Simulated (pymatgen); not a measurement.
# X-ray and neutron powder patterns of Cs₂PbI₂Cl₂

Cs₂PbI₂Cl₂, tetragonal, space group I4/mmm (No. 139); a = 5.768 Å and c = 19.486 Å (computed by DFT). Both patterns were computed from this one structure by kinematic theory, for Cu Kα₁ radiation (1.5406 Å) and neutrons of 1.5402 Å (nuclear scattering alone). The axis d doesn’t depend on the wavelength, so lines of the same planes stand at the same place.

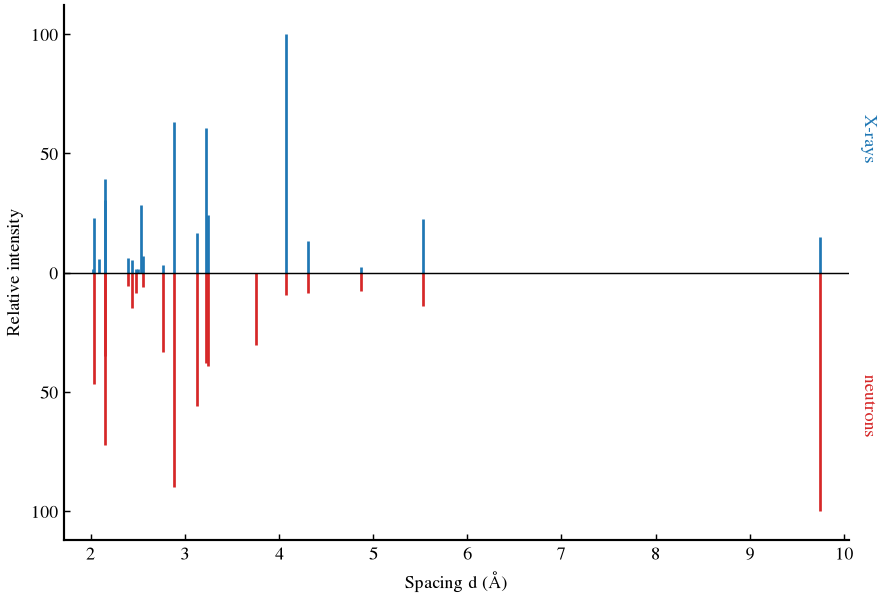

In the range that both cover, (110) (d = 4.078 Å) is the strongest line with X-rays and (002) (d = 9.743 Å) with neutrons. (002) goes from 15 % with X-rays to 100 % with neutrons. (110) goes from 100 % with X-rays to 10 % with neutrons. X-rays scatter from electrons, so Pb with 82 of them outweighs Cl with 17, and the atoms' scattering falls off towards small d. Neutrons scatter from nuclei, without such a fall-off, and with scattering lengths that have nothing to do with the number of electrons: 9.4 fm for Pb, 5.4 fm for Cs, 5.3 fm for I and 9.6 fm for Cl. Both patterns are scaled to their strongest line in the range shown; lines under about 2 % are missing. Whether Cs₂PbI₂Cl₂ takes this structure at room conditions isn't tested here.

What the underlying runs cost (pymatgen, Cs2PbI2Cl2), all on 1 thread of AMD EPYC 7R43 (Zen 3), shared host:

| run | wall time |
| --- | --- |
| X-ray powder pattern | 2.5 s |
| neutron powder pattern | 1.9 s |
